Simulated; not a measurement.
# Atomic motion in the optical modes of CaSi₂

CaSi₂, trigonal, space group R3̄m (No. 166), a = 3.809 Å and c = 15.669 Å. Drawn are three of the zone-centre modes. The arrows give direction and relative size of each atom's displacement. Modes computed with PBEsol by linear response (a plane-wave cutoff of 420 eV and 15 × 15 × 15 k-points), at the computed lattice constants.

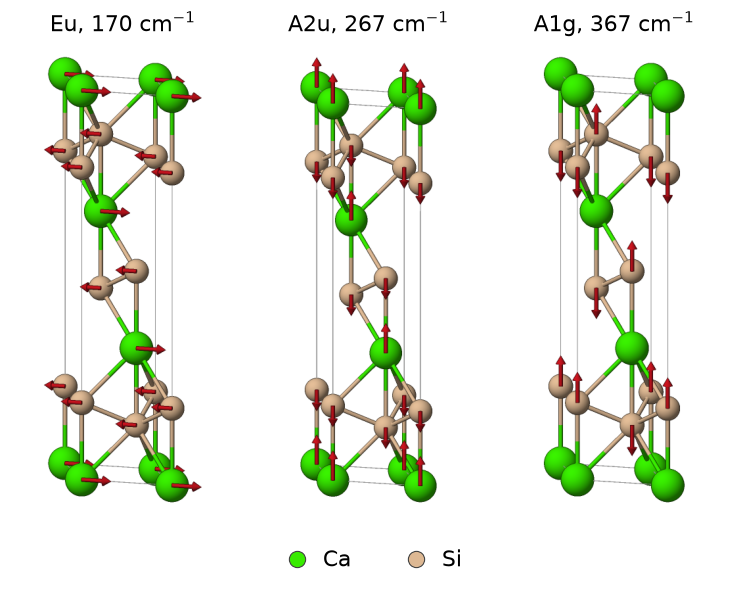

The Eu mode at 170 cm⁻¹ is twofold, so the motion can also point elsewhere; in it Ca has 58 % of the kinetic energy. The A2u mode at 267 cm⁻¹: Ca has 58 % of the kinetic energy. The A1g mode at 367 cm⁻¹: only Si atoms move.

The run (DFPT phonons, PBEsol, CaSi2, 3 atoms, k-mesh 15×15×15, cutoff 420 eV) took 1.9 min on 4 threads of Arm Neoverse V1, shared host.
